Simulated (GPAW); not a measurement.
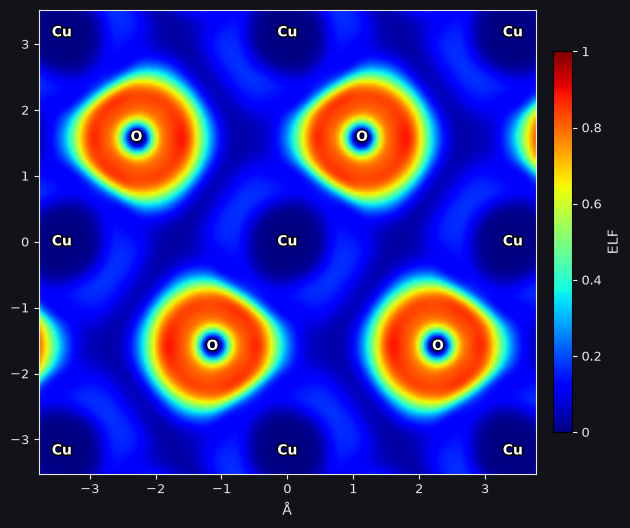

Figure 1: CuO. ELF on the (101̄) plane of the conventional cell.

Space group C2/c.

Computed with Kohn-Sham DFT of a periodic cell, vdW-DF2, GPAW PAW data sets (gpaw-data 1.2.1) in GPAW 26.7.0.

In a PAW calculation such maps are meaningful between the atoms, not at the nuclei.

> Describe what can be read from this map.

The section cuts through Cu and O sites. Cu–O (1.95 Å): the ELF peaks at about 0.85 in the valence shell of O, 0.6 Å from its nucleus, and is about 0.20 at the midpoint: no localised pair shows between them.

The GPAW run behind this (4 atoms in its input) needed 52 s of wall time on one thread of Arm Neoverse V1. The host was shared with other jobs, which can slow a run.
